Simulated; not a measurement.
```xyz
30
Lattice="-2.5578 4.4303 0.0000 5.1156 0.0000 0.0000 0.0000 0.0000 -13.7723" Properties=species:S:1:pos:R:3 pbc="T T T"
Li    0.0000    0.0000   -9.9492
Li    2.5578    1.4767   -5.3584
Li    0.0000    2.9535   -0.7677
Li    2.5578    1.4767  -12.2445
Li    0.0000    2.9535   -7.6538
Li    0.0000    0.0000   -3.0631
Nb    2.5578    1.4767   -9.2443
Nb    0.0000    2.9535   -4.6535
Nb    0.0000    0.0000   -0.0628
Nb    0.0000    2.9535  -11.5396
Nb    0.0000    0.0000   -6.9489
Nb    2.5578    1.4767   -2.3582
O    -0.6725    1.5279  -12.9630
O     1.8853    3.0046   -8.3723
O     1.8853    0.0511   -3.7816
O     1.5709    3.0840  -12.9630
O     1.5709    0.1304   -8.3723
O     4.1287    1.6072   -3.7816
O    -0.8984    4.2488  -12.9630
O     4.2172    1.2952   -8.3723
O     1.6594    2.7720   -3.7816
O     3.4562    2.7720  -10.6677
O     0.8984    4.2488   -6.0769
O     0.8984    1.2952   -1.4862
O     3.2303    0.0511  -10.6677
O     0.6725    1.5279   -6.0769
O     3.2303    3.0046   -1.4862
O     0.9869    1.6072  -10.6677
O    -1.5709    3.0840   -6.0769
O     3.5447    0.1304   -1.4862
```

Space group R3c; computed pressure about 5 GPa in this cell.

The calculation used DFT, PBE, plane-wave PAW, default files, scalar-relativistic, frozen cores.

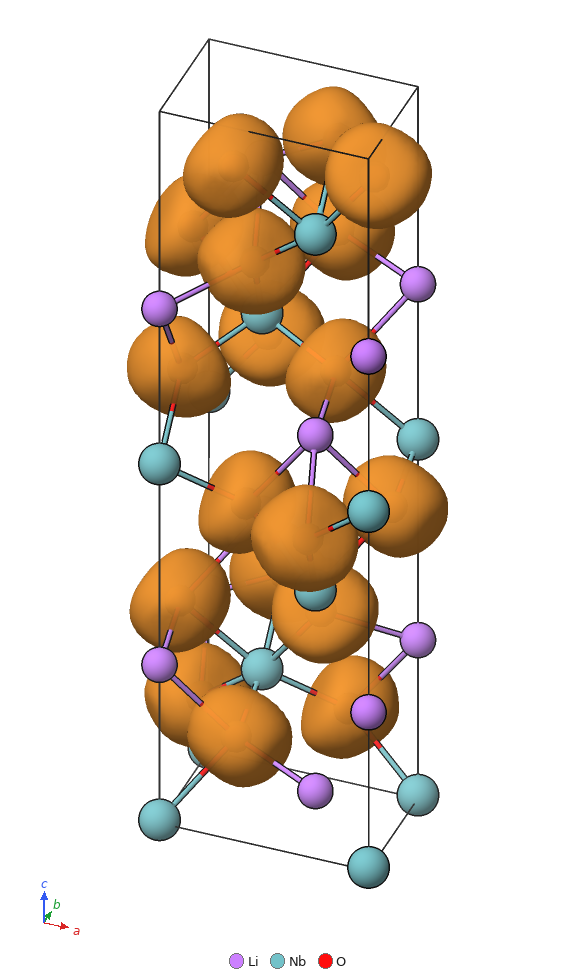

LiNbO₃. Isosurface of the ELF at 0.6 (orange), seen slightly off an axis. Only the valence region is drawn (cores and ρ < 0.01 e/Å³ removed). Sticks mark near contacts.

Core electrons are frozen (PAW), and the valence fields are smoothed inside the atomic spheres.

Question: Describe the localisation domains.

Answer: The ELF exceeds this value in 18 regions wrapped around O (the valence shell of each), counted in one cell of 30 atoms. Regions shared between cells count once.

Values along the shortest contacts:
Nb–O (1.88 Å): the ELF peaks at about 0.80 in the valence shell of O, 0.5 Å from its nucleus, and drops to about 0.30 between the two atoms; no localised pair shows between them. Li–O (2.02 Å): the ELF peaks at about 0.85 in the valence shell of O, 0.6 Å from its nucleus, and falls to about 0 next to Li: a closed-shell, largely ionic contact.

Question: Does the calculation make it a metal, or give it a gap?

Answer: It is gapped, with a Kohn–Sham gap of 3.6 eV on the k-point mesh (the band edges may lie off the mesh, which would make the gap smaller).

Run time: the run behind this (10 atoms in its input) took 12 s of wall time on 4 threads of Intel Xeon 6975P-C (Granite Rapids), with a peak memory of 0.58 GiB. Launch command: `dft run input.yaml --threads 4 --pin off --max-ram 8192MiB --backend cpu --events-out ev --progress --plain --runs-dir out`. The host was shared, so the time is rough. The program was a development build.
